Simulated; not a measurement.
# How much light ZnO reflects

Zincite (ZnO), space group P6₃mc (No. 186), a = 3.249 Å and c = 5.206 Å. The program computed the response with PBE, for independent particles, on a mesh of 12 × 12 × 7 k-points, with Gaussian lines of 0.25 eV full width. The curve follows from the dielectric function for the field across the optic axis.

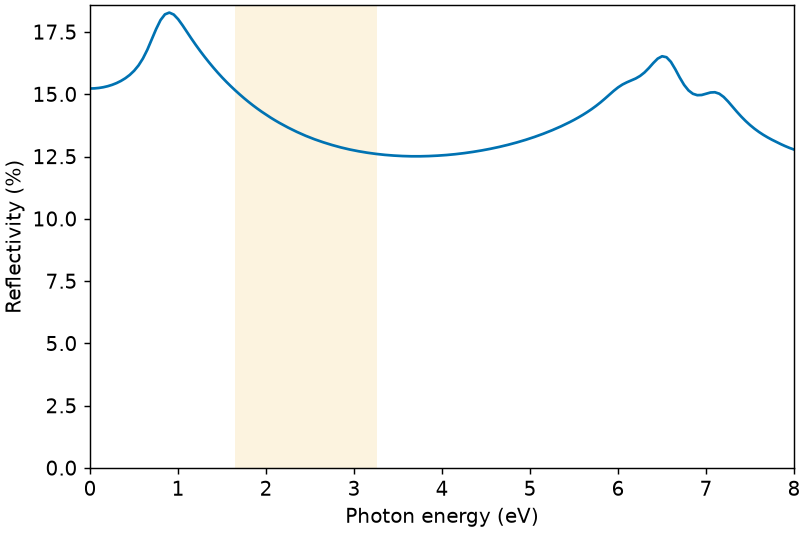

At normal incidence a surface in air reflects 15.2 % of light far below the gap, as long as the ions hold still. In the range shown reflectivity peaks at 0.9 eV with 18 %. Visible light is shaded.

Weak waves in the curves can still stem from the k-mesh. The attraction between electron and hole is left out; it would move strength to lower energies. Local fields are left out too. PBE as a rule gives too small a gap, so direct absorption probably starts at a higher energy in the real crystal.

Measured cost: 34 s on 4 threads of Arm Neoverse V1, shared host (SCF and optical response, PBE, ZnO, 4 atoms, k-mesh 8×8×5, cutoff 420 eV, dense mesh 12×12×7).
